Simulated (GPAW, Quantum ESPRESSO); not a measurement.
# Sn K-edge XANES of SnP (Fm-3m), part 2 of 4

Do two independent programs agree on the Sn K edge of SnP (Fm-3m)? The same cell and functional are run with XSpectra and with GPAW.

Quantum ESPRESSO 7.5 and GPAW 26.7.0; core-hole supercells, plane-wave PAW LDA.

So far. Step 2 (Ground state of the crystal (Quantum ESPRESSO)): The mesh shows no gap, so the system is treated as a metal and the core electron is put at the Fermi level (neutral cell). Step 3 (Spectrum without a core hole, Sn atom 1 (Quantum …): Main maxima below 30 eV (height): 7.3 eV (1.10) and 17.5 eV (1.03). A K edge sees empty p states on the absorber.

**6. Supercell with XCH, Sn atom 1 (Quantum ESPRESSO)**

Level of this step: plane-wave PAW DFT, LDA, scalar-relativistic, self-consistent field (Quantum ESPRESSO).

The holes are 5.6 Å apart. The excited electron is kept in the cell, where it fills the lowest empty states and screens the hole.

File scf.in:

```
&control
   calculation='scf', prefix='x', pseudo_dir='../pp', outdir='tmp', tprnfor=.true.
/
&system
   ibrav=0, nat=8, ntyp=3, nbnd=48
   ecutwfc=47, ecutrho=280
   occupations='smearing', smearing='mv', degauss=0.015
/
&electrons
   conv_thr=8.0e-08, electron_maxstep=120
   mixing_beta=0.5
/
ATOMIC_SPECIES
Sn0 1.0 Sn.lda-dn-kjpaw-1sch.UPF
Sn 1.0 Sn.lda-dn-kjpaw.UPF
P 1.0 P.lda-nl-kjpaw.UPF
CELL_PARAMETERS angstrom
  0.00000000 0.00000000 5.55867269
  5.55867269 0.00000000 0.00000000
  0.00000000 5.55867269 0.00000000
ATOMIC_POSITIONS crystal
Sn0  0.50000000 0.50000000 0.50000000
Sn   0.50000000 0.00000000 0.00000000
Sn   0.00000000 0.00000000 0.50000000
Sn   0.00000000 0.50000000 0.00000000
P    0.00000000 0.00000000 0.00000000
P    0.00000000 0.50000000 0.50000000
P    0.50000000 0.50000000 0.00000000
P    0.50000000 0.00000000 0.50000000
K_POINTS automatic
5 5 5 0 0 0
```

Launch:

```bash
> OMP_NUM_THREADS=1 mpirun --oversubscribe --bind-to none -np 4 pw.x -nk 4 -in scf.in > scf.out
```

Numbers of over 12 decimals in the logs are rounded to 6 here.

The log of the run:

```text
     [... banner and references ...]
[banner, memory and clock lines left out]
using ibrav=0 with symmetry is DISCOURAGED, use correct ibrav instead

     G-vector sticks info

     bravais-lattice index     =            0
     lattice parameter (alat)  =      10.5044  a.u.
     unit-cell volume          =    1159.0706 (a.u.)^3
     number of atoms/cell      =            8
     number of atomic types    =            3
     number of electrons       =        77.00
     number of Kohn-Sham states=           48
     kinetic-energy cutoff     =      47.0000  Ry
     charge density cutoff     =     280.0000  Ry
     scf convergence threshold =      8.0E-08
     mixing beta               =       0.5000
     number of iterations used =            8  plain     mixing
     Exchange-correlation= SLA  PZ   NOGX NOGC
                           (   1   1   0   0   0   0   0)

     celldm(1)=  10.504369  celldm(2)=   0.000000  celldm(3)=   0.000000
     celldm(4)=   0.000000  celldm(5)=   0.000000  celldm(6)=   0.000000

     crystal axes: (cart. coord. in units of alat)
               a(1) = (   0.000000   0.000000   1.000000 )
               a(2) = (   1.000000   0.000000   0.000000 )
               a(3) = (   0.000000   1.000000   0.000000 )

     reciprocal axes: (cart. coord. in units 2 pi/alat)
               b(1) = (  0.000000  0.000000  1.000000 )
               b(2) = (  1.000000  0.000000  0.000000 )
               b(3) = (  0.000000  1.000000  0.000000 )

     PseudoPot. #1 for Sn:     Pseudo is Projector augmented-wave + core cor, Zval = 15.0

     PseudoPot. #2 for Sn:     Pseudo is Projector augmented-wave + core cor, Zval = 14.0

[...]
Davidson diagonalization with overlap
     ethr =  1.08E-10,  avg # of iterations =  2.6

     End of self-consistent calculation

          k = 0.0000 0.0000 0.0000 (  6355 PWs)   bands (ev):

   -19.4081 -19.4081 -19.3979 -19.3979 -19.3979 -11.2474 -11.2322 -11.2322
   -11.1935 -11.1935 -11.1935 -11.1789 -11.1789 -11.1784 -11.1706 -11.1706
   -11.1706 -11.1356 -11.1356 -11.1356  -3.2368  -0.2095   0.0531   0.0531
     3.3211   3.8800   3.8800   3.8800   4.8315   4.8315   6.3765   6.3765
     6.3765   6.7187   6.7187   6.7187   8.0040   8.8228   8.8228   8.8228
    12.5751  12.5751  12.5751  15.3786  15.3786  15.3786  15.8318  17.2980

     [... bands of 9 further k-points ...]

     the Fermi energy is    10.2960 ev

!    total energy              =   -1931.23720506 Ry
     total all-electron energy =    -49951.439326 Ry
     estimated scf accuracy    <          8.0E-09 Ry
     smearing contrib. (-TS)   =      -0.00208209 Ry
     internal energy E=F+TS    =   -1931.23512297 Ry

     The total energy is F=E-TS. E is the sum of the following terms:
     one-electron contribution =    -221.18701066 Ry
     hartree contribution      =     167.05912931 Ry
     xc contribution           =    -208.97951990 Ry
     ewald contribution        =    -457.46481804 Ry
     one-center paw contrib.   =   -1210.66290367 Ry

     convergence has been achieved in   9 iterations

     Forces acting on atoms (cartesian axes, Ry/au):

     atom    1 type  1   force =     0.00000000    0.00000000    0.00000000
     atom    2 type  2   force =     0.00000000    0.00000000    0.00000000
     atom    3 type  2   force =     0.00000000    0.00000000    0.00000000
[...]
atom    7 type  3   force =     0.00000000    0.00000000    0.00000000
     atom    8 type  3   force =     0.00000000    0.00000000    0.00000000

     Total force =     0.000000     Total SCF correction =     0.000000

     XML data file, charge density, pseudopotentials, collected wavefunctions
```

The job ended after 21 s (4 MPI ranks of Arm Neoverse V2, shared host; peak memory 0.2 GiB; 82 s of CPU time).

Energy with the hole: -679623.954 eV, cores included.

**7. Spectrum with XCH, Sn atom 1 (Quantum ESPRESSO)**

The Lanczos recursion gives the spectrum without computing empty bands; each polarisation needs a run of its own on the full k mesh. xe0 is set between filled and empty states, and states below it are cut, here at the Fermi level, which holds the excited electron. The file of filecore holds the core orbital, taken from the hole-free data set.

File xspectra.in:

```
&input_xspectra
   calculation='xanes_dipole', edge='K'
   prefix='x', outdir='tmp', xiabs=1, xe0=10.296
   xonly_plot=.false., x_save_file='xanes.sav'
   xniter=3000, xcheck_conv=20, xerror=0.005
   xcoordcrys=.false., xepsilon(1)=1, xepsilon(2)=0, xepsilon(3)=0
/
&plot
   xnepoint=501, xemin=-10, xemax=70, terminator=.true., cut_occ_states=.true.
   xgamma=0.4
/
&pseudos
   filecore='../Sn.wfc'
/
&cut_occ
   cut_desmooth=0.1, cut_stepl=0.05, cut_stepu=0.05, cut_ierror=1e-5
/
4 4 4 0 0 0
```

Launch:

```bash
> OMP_NUM_THREADS=1 mpirun --oversubscribe --bind-to none -np 4 xspectra.x -nk 4 -in xspectra.in > xspectra.out
```

The log of the run:

```text
     [... banner and references ...]
Reading input_file

     calculation: xanes_dipole

     xepsilon  [cartesian coordinates]:   1.000000   0.000000   0.000000

     xonly_plot: FALSE
        => complete calculation: Lanczos + spectrum plot

     filecore (core-wavefunction file): ../Sn.wfc

     main plot parameters:
        cut_occ_states: TRUE
        gamma_mode:  constant
        -> using xgamma [eV]:  0.40
        xemin [eV]: -10.00
        xemax [eV]:  70.00
        xnepoint:  501
        xe0 [eV]:  10.296000 (energy zero read in input file)

     WARNING: variable ef_r is obsolete

                      Reading SCF save directory: x.save

     tmp/x.save/

     Exchange-correlation= PZ
                           (   1   1   0   0   0   0   0)

     G-vector sticks info

                           Getting the Fermi energy

     From SCF save directory:
        ehomo [eV]:   10.6507 (highest occupied level)
        elumo [eV]:   10.6948 (lowest occupied level)
        ef    [eV]:   10.6507

     -> ef (in eV) will be written in x_save_file

                           Energy zero of the spectrum

     -> ef will NOT be used as energy zero of the spectrum
       (because xe0 read in input file)

     G-vector sticks info

     bravais-lattice index     =            0
     lattice parameter (alat)  =      10.5044  a.u.
     unit-cell volume          =    1159.0706 (a.u.)^3
     number of atoms/cell      =            8
     number of atomic types    =            3
     number of electrons       =        77.00
     number of Kohn-Sham states=           48
     kinetic-energy cutoff     =      47.0000  Ry
     charge density cutoff     =     280.0000  Ry
     Exchange-correlation= PZ
                           (   1   1   0   0   0   0   0)

     celldm(1)=  10.504369  celldm(2)=   0.000000  celldm(3)=   0.000000
     celldm(4)=   0.000000  celldm(5)=   0.000000  celldm(6)=   0.000000

     crystal axes: (cart. coord. in units of alat)
               a(1) = (   0.000000   0.000000   1.000000 )
               a(2) = (   1.000000   0.000000   0.000000 )
               a(3) = (   0.000000   1.000000   0.000000 )

     reciprocal axes: (cart. coord. in units 2 pi/alat)
               b(1) = (  0.000000  0.000000  1.000000 )
               b(2) = (  1.000000  0.000000  0.000000 )
               b(3) = (  0.000000  1.000000  0.000000 )

     PseudoPot. #1 for Sn:     Pseudo is Projector augmented-wave + core cor, Zval = 15.0

     PseudoPot. #2 for Sn:     Pseudo is Projector augmented-wave + core cor, Zval = 14.0

     ../pp/P.lda-nl-kjpaw.UPF
     Pseudo is Projector augmented-wave + core cor, Zval =  5.0
     Shape of augmentation charge: PSQ
     Using radial grid of 1147 points,  4 beta functions with:
                l(1) =   0
                l(2) =   0
                l(3) =   1
                l(4) =   1
     Q(r) pseudized with 0 coefficients

     atomic species   valence    mass     pseudopotential
     Sn0              15.00     1.00000     Sn( 1.00)
     Sn               14.00     1.00000     Sn( 1.00)
     P                 5.00     1.00000     P ( 1.00)

     48 Sym. Ops., with inversion, found

   Cartesian axes

     site n.     atom                  positions (alat units)
         1        Sn0    tau(   1) = (   0.5000000   0.5000000   0.5000000  )
         2        Sn     tau(   2) = (   0.0000000   0.0000000   0.5000000  )
         3        Sn     tau(   3) = (   0.0000000   0.5000000   0.0000000  )
         4        Sn     tau(   4) = (   0.5000000   0.0000000   0.0000000  )
         5        P      tau(   5) = (   0.0000000   0.0000000   0.0000000  )
         6        P      tau(   6) = (   0.5000000   0.5000000   0.0000000  )
         7        P      tau(   7) = (   0.5000000   0.0000000   0.5000000  )
         8        P      tau(   8) = (   0.0000000   0.5000000   0.5000000  )

     number of k points=    64  Marzari-Vanderbilt smearing, width (Ry)=  0.0150
                       cart. coord. in units 2pi/alat
[...]
k(    4) = (   0.0000000   0.7500000   0.0000000), wk =   0.0312500
        k(    5) = (   0.2500000   0.0000000   0.0000000), wk =   0.0312500
[...]
k(   62) = (   0.7500000   0.2500000   0.7500000), wk =   0.0312500
        k(   63) = (   0.7500000   0.5000000   0.7500000), wk =   0.0312500
        k(   64) = (   0.7500000   0.7500000   0.7500000), wk =   0.0312500

     Dense  grid:    91911 G-vectors     FFT dimensions: (  60,  60,  60)

     Smooth grid:    50541 G-vectors     FFT dimensions: (  45,  45,  45)

     The potential is recalculated from file :
     tmp/x.save/charge-density

     Starting wfcs are   52 atomic wfcs
     Checking if some PAW data can be deallocated...

               Reading core wavefunction file for the absorbing atom

     ../Sn.wfc successfully read

                              Attributing the PAW radii
                     for the absorbing atom [units: Bohr radius]

        PAW proj 1: r_paw(l= 0)= 3.00  (1.5*r_cut)
        PAW proj 2: r_paw(l= 0)= 3.00  (1.5*r_cut)
        PAW proj 3: r_paw(l= 1)= 3.45  (1.5*r_cut)
        PAW proj 4: r_paw(l= 1)= 3.45  (1.5*r_cut)
        PAW proj 5: r_paw(l= 2)= 2.40  (1.5*r_cut)
        PAW proj 6: r_paw(l= 2)= 2.40  (1.5*r_cut)

        NB: The calculation will not necessary use all these r_paw values.
            - For a edge in the electric-dipole approximation,
              only the r_paw(l=1) values are used.
            - For a K edge in the electric-quadrupole approximation,
              only the r_paw(l=2) values are used.

            - For a L2 or L3 edge in the electric-quadrupole approximation,

              all projectors (s, p and d) are used.

                          Starting XANES calculation
                     in the electric dipole approximation

     Method of calculation based on the Lanczos recursion algorithm
        - STEP 1: Construction of a kpoint-dependent Lanczos basis,
          in which the Hamiltonian is tridiagonal (each 'iter'
          corresponds to the calculation of one more Lanczos vector)
        - STEP 2: Calculation of the cross-section as a continued fraction
          averaged over the k-points.

     ... Begin STEP 1 ...

        Radial transition matrix element(s) used in the calculation of the
        initial vector of the Lanczos basis (|tilde{phi}_abs> normalized)
        | For PAW proj. (l=1) #1: radial matrix element =   0.001160904
        | For PAW proj. (l=1) #2: radial matrix element =   0.002120382

NB: the    16 k-point are not all listed below because npool=  4
        |-------------------------------------------------------------
        ! k-point #     1:  ( 0.0000,  0.0000,  0.0000),  0.0312,   1
        |-------------------------------------------------------------
 okvan= T
        |   Norm of the initial Lanczos vector: 0.15720774E-02
        |   Estimated error at iter     20:   1.00678313
        |   Estimated error at iter     40:   0.63982122
        |   Estimated error at iter     60:   0.38075760
        |   Estimated error at iter     80:   0.41829308
        |   Estimated error at iter    100:   0.17139313
[...]
!   => CONVERGED at iter    180 with error=  0.00045025
        |-------------------------------------------------------------
        ! k-point #     2:  ( 0.0000,  0.2500,  0.0000),  0.0312,   1
        |-------------------------------------------------------------
 okvan= T
        |   Norm of the initial Lanczos vector: 0.15720755E-02
[...]
!   => CONVERGED at iter    420 with error=  0.00291330
        |-------------------------------------------------------------
     [... 13 further k-points ...]
        ! k-point #    16:  ( 0.7500,  0.7500,  0.0000),  0.0312,   1
        |-------------------------------------------------------------
 okvan= T
        |   Norm of the initial Lanczos vector: 0.15720748E-02
[...]
|   Estimated error at iter    500:   0.01550572
        |   Estimated error at iter    520:   0.00567435
        |   Estimated error at iter    540:   0.00732327
        !   => CONVERGED at iter    560 with error=  0.00387610

     Results of STEP 1 successfully written in x_save_file
     x_save_file name:
     ->  xanes.sav
     x_save_file version:  2

     ... End STEP 1 ...

     ... Begin STEP 2 ...

     The spectrum is calculated using the following parameters:
        xe0 [eV]:   10.2960
        the occupied states are elimintate from the spectrum
        xemin [eV]: -10.00
        xemax [eV]:  70.00
        xnepoint:  501
        constant broadening parameter [eV]:    0.400
        Core level energy [eV]: -0.2920E+05
         (from electron binding energy of neutral atoms in X-ray data booklet)

     Cross-section successfully written in xanes.dat

     ... End STEP 2 ...

                                END JOB XSpectra
```

Elapsed: 43 s, on 4 MPI ranks; peak memory 0.14 GiB; 2.8 min of CPU time.

The Sn K spectrum, Sn atom 1, excited-electron core hole (neutral cell) (energy from the energy zero of the input (xe0, at the border of filled and empty states); intensity scaled to a mean of 1 over the first 20 eV; folded afterwards to Lorentzian half width 4.25 eV; the points at xe0, where the cut of filled states can leave a spike, are interpolated):

```csv
E (eV),intensity
-2.0,0.47
-0.5,0.63
1.0,0.81
2.5,0.98
4.0,1.08
5.5,1.10
7.0,1.07
8.5,1.03
10.0,1.00
11.5,1.00
13.0,1.00
14.5,1.00
16.0,1.01
17.5,1.00
19.0,0.98
20.5,0.95
22.0,0.94
23.5,0.95
25.0,0.98
26.5,1.03
28.0,1.06
29.5,1.08
31.0,1.10
```

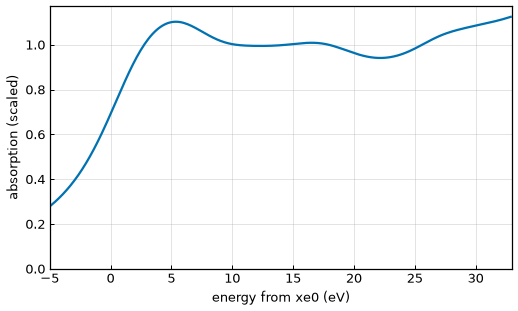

The Sn K edge, Sn atom 1, excited-electron core hole (neutral cell): main maxima at 5.4 eV.

Main maxima below 30 eV (height): 5.4 eV (1.10). 

**8. Ground state of the crystal (GPAW)**

The second program starts from its own ground state, on the same cell and functional.

File scf.py:

```python
import numpy as np
from ase import Atoms
from ase.parallel import parprint, paropen
from gpaw import GPAW, PW, FermiDirac, Mixer, MixerDif, setup_paths
from gpaw.test import gen
setup_paths.insert(0, '.')
gen('Sn', name='nch1s', xcname='LDA', corehole=(1, 0, 0), write_xml=True)
from gpaw.mpi import world
world.barrier()

atoms = Atoms('SnP',
    cell=[[0, 2.77933635, 2.77933635],
     [2.77933635, 0, 2.77933635],
     [2.77933635, 2.77933635, 0]],
    scaled_positions=[[0.5, 0.5, 0.5],
     [0, 0, 0]],
    pbc=True)
atoms.calc = calc = GPAW(legacy_gpaw=True, mode=PW(500, force_complex_dtype=True), xc='LDA', setups={0: 'nch1s'},
    kpts={'size': (8, 8, 8), 'gamma': True}, occupations=FermiDirac(0.05),
    charge=0, mixer=Mixer(0.1, 5, 50), maxiter=150,
    convergence={'density': 0.0001, 'eigenstates': 1e-6}, txt='scf.txt')
energy = atoms.get_potential_energy() + calc.get_reference_energy()
ef = calc.get_fermi_level()
out = dict(energy=energy, fermi=ef, forces=atoms.get_forces().tolist())
parprint(f'all-electron energy {energy:.4f} eV, Fermi level {ef:.4f} eV')
ev = np.array([[calc.get_eigenvalues(k, s) for k in range(len(calc.get_ibz_k_points()))] for s in range(calc.get_number_of_spins())])
out['homo'], out['lumo'], out['counts'] = ev[ev < ef].max(), ev[ev > ef].min(), sorted(set((ev < ef).sum((0, 2)).tolist()))
out['filled'] = (ev[:, 0] < ef).sum(1).tolist()
import json
with paropen('out.json', 'w') as f:
    json.dump(out, f)
```

Launch:

```bash
> OMP_NUM_THREADS=1 mpirun -n 4 gpaw python scf.py
```

The log of the run:

```text
Input parameters:
  convergence: {density: 0.0001,
                eigenstates: 1e-06}
  kpts: {gamma: True,
         size: (8, 8, 8)}
  maxiter: 150
  mixer: {backend: pulay,
          beta: 0.1,
          method: separate,
          nmaxold: 5,
          weight: 50}
  mode: {ecut: 500.0,
         force_complex_dtype: True,
         name: pw}
  occupations: {fixmagmom: False,
                name: fermi-dirac,
[...]
*s    :     0.603157
5p(2) :    -0.142200     1.024228
*p    :     0.857800
4d(10):    -0.952163     0.215312
*d    :     0.047837
--------------------------------

Diagonalizing with gridspacing h=0.050

state   all-electron     PAW
-------------------------------
5s:      -0.396843    -0.397377
5p:      -0.142200    -0.142842
4d:      -0.952163    -0.953074
*f:                    0.066259
-------------------------------
all-electron energy -177149.0003 eV, Fermi level 7.2075 eV
[key lines of the parts left out:]
Converged after 9 iterations.
Dipole moment: (-0.000000, -0.000000, -0.000000) |e|*Ang
Free energy:    -10.811895
Fermi level: 7.20751
```

The mesh shows no gap, so the system is treated as a metal and the core electron is put at the Fermi level (neutral cell).

[end of part 2 of 4]

[Banner, clock and machine lines of the logs are left out without a mark of their own.]

[Logs are printed without paths, hosts, clocks, repeated set-up lines and the standing remarks that a program may print on its own settings, such as how far it seeks lower states.]

[Hosts, paths, dates, database ids (printed as entryN), source tags and the programs' standing remarks are cut or masked in the printed files.]

[Lists of maxima count a maximum above −3 eV only where it reaches 4 % of the highest in the window and stands out from its surroundings by 2 % of it (1.5 % where it reaches 55 %); shoulders and weaker maxima are passed over, and of the rest the first, up to two pre-edge ones and the few strongest are named.]
